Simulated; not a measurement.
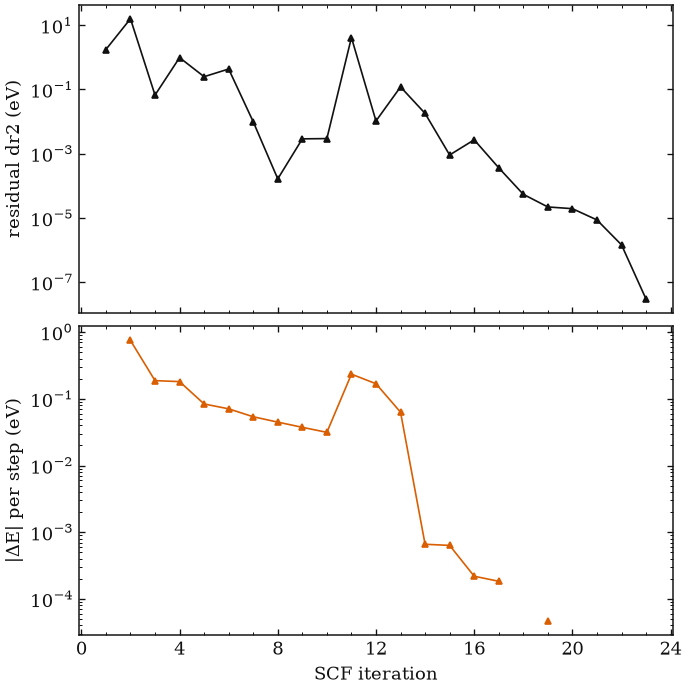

The plot shows the SCF iterations of a calculation: density residual dr2, step-to-step change of the Harris–Foulkes energy. Energy differences below 3 × 10⁻⁶ eV aren't drawn.

Program: an electronic-structure code.

```
crystal:
  lattice:
    - [1.781, 1.781, 3.562]
    - [3.562, 1.781, 1.781]
    - [3.562, 5.343, 1.781]
  atoms:
    - { symbol: Ni, position: [0.0, 0.0, 0.0], spin: 2.0, spin_axis: [0.0, 0.0, 2.0] }
    - { symbol: Ni, position: [0.3333333, 0.6666667, 0.6666667], spin: 2.0, spin_axis: [0.0, 0.0, -2.0] }
    - { symbol: Ni, position: [0.6666667, 0.3333333, 0.3333333], spin: 2.0, spin_axis: [0.0, 0.0, 2.0] }
hamiltonian:
  xc: pbe
  pseudopotentials: { kind: paw }
  noncollinear_xc: multicollinear
basis:
  ecutwfc: 420
kpoints:
  mp_grid: { grid: [6, 8, 5] }
scf:
  occupations: { method: gaussian, width: 0.1 }
  lower_state_search: "off"
  max_iter: 150
output:
  forces: true
  stress: true
magnetization:
  noncollinear: true
```

Run as:
```bash
dft run input.yaml --threads 4 --pin off --max-ram 9216MiB --backend cpu --events-out ev --progress --plain --runs-dir out
```

Q: How did this run end?

A: Converged, in 23 iterations. The residual falls unevenly and jumps up by a factor of two or more 6 times on the way down, most sharply at step 11 (by about 3 orders of magnitude). The program keeps the magnetisation out of the quasi-Newton mixer until iteration 9 and then restarts the mixer with it.

Q: Read the residual at the first and at the last step drawn.

A: It starts near 2 and ends near 3 × 10⁻⁸ eV.

Run time: the run behind this (3 atoms in its input) took 39 s of wall time on 4 threads of Arm Neoverse V1, with a peak memory of 0.77 GiB. The host was shared with other jobs. The program was a development build.
